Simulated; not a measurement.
System: TiPt₃, space group Pm-3m (No. 221).

The given structure:
```xyz
4
Lattice="3.8970 0.0000 0.0000 0.0000 3.8970 0.0000 0.0000 0.0000 3.8970" Properties=species:S:1:pos:R:3 pbc="T T T"
Ti    0.0000    0.0000    0.0000
Pt    0.0000    1.9485    1.9485
Pt    1.9485    0.0000    1.9485
Pt    1.9485    1.9485    0.0000
```

Input of one of the runs behind the figure:
```
crystal:
  lattice:
    - [3.9228086992, 0.0, 0.0]
    - [0.0, 3.9228086992, 0.0]
    - [0.0, 0.0, 3.9228086992]
  atoms:
    - { symbol: Ti, position: [0.0, 0.0, 0.0] }
    - { symbol: Pt, position: [0.0, 0.5, 0.5] }
    - { symbol: Pt, position: [0.5, 0.0, 0.5] }
    - { symbol: Pt, position: [0.5, 0.5, 0.0] }
kpoints:
  mp_grid: { grid: [9, 9, 9] }
scf:
  occupations: { method: fermi_dirac, width: 0.05 }
hamiltonian:
  xc: pbesol
  pseudopotentials: { kind: all_electron, datasets: crystal }
output:
  forces: true
  stress: true
  eigenvalues: true
  efg: { contact_densities: true }
```

Command:
```bash
dft run input.yaml --threads 1 --pin off --max-ram 4096MiB --backend cpu --events-out ev --progress --plain --runs-dir out
```

Calculation: periodic Kohn-Sham DFT of a crystal at fixed atoms, scaled to the stated factor times the given cell; pressure positive in compression. Level: PBEsol.

- method: all-electron PAW
- relativity: scalar
- k mesh: 9×9×9
- occupations: Fermi–Dirac
- smearing width: 0.05 eV
- nucleus: Gaussian

V(given) is 14.80 Å³/atom.

Describe the result: the pressure and largest field gradient Vzz against V/V(given). The V/V(given) takes the values 0.96, 0.99, 1.02, 1.06.

The pressure falls from 12.6 GPa at V/V(given) 0.96 to −13.0 GPa at 1.06, and changes sign near 1.00. The largest field gradient Vzz rises from −7.843 1e21 V/m² at V/V(given) 0.96 to −7.285 1e21 V/m² at 1.06.

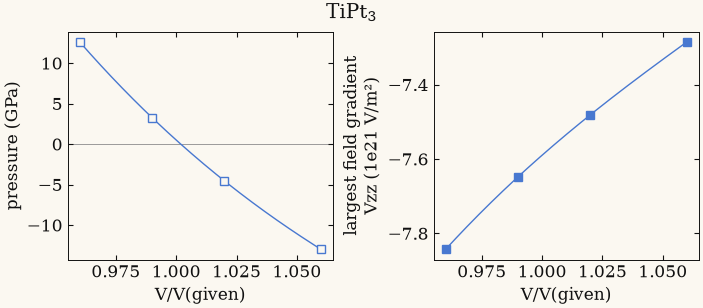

Note: field gradient without spin-orbit coupling on heavy atoms; no gap: field gradients move with the k mesh; no spin-orbit coupling on heavy atoms.

Time and hardware: 4 timed runs behind this (inputs of 4 atoms) took 19 to 23 s of wall time each, on one thread of Arm Neoverse V2. The hosts were shared, and the program was a development build.
